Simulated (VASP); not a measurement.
# Density of states of SrO

SrO (space group Fm3̄m, No. 225), with a = 5.169 Å. An r²SCAN calculation by VASP (13 × 13 × 13 k-points). Projections count the spheres around the atoms, so they don't add up to the total; percentages are shares of the projected part. Zero is the top of the valence band.

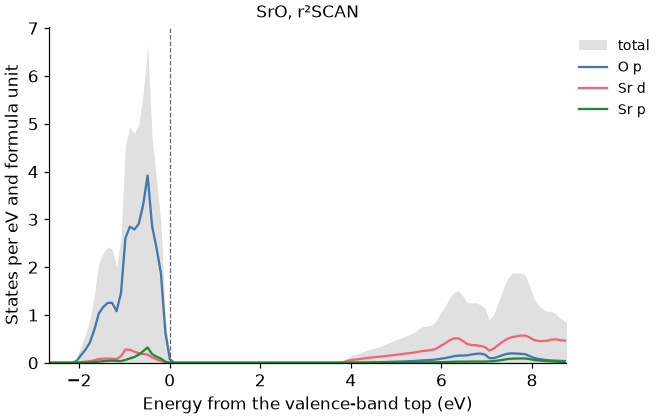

**Read off the gap.** About 3.8 eV.

**Where in the plot is the highest peak of filled states, and what makes it?** Near −0.5 eV; mainly O p (90 %).

**Which shell makes up most of the top of the valence band?** Mainly O p (90 %), counted over the uppermost 1 eV.

r²SCAN as a rule gives too small a gap.

The run (VASP, SCF and DOS, r2SCAN, SrO, 2 atoms, k-mesh 13×13×13, cutoff 520 eV) took 66 s on 2 MPI ranks of Intel Xeon 6975P-C (Granite Rapids), shared host.
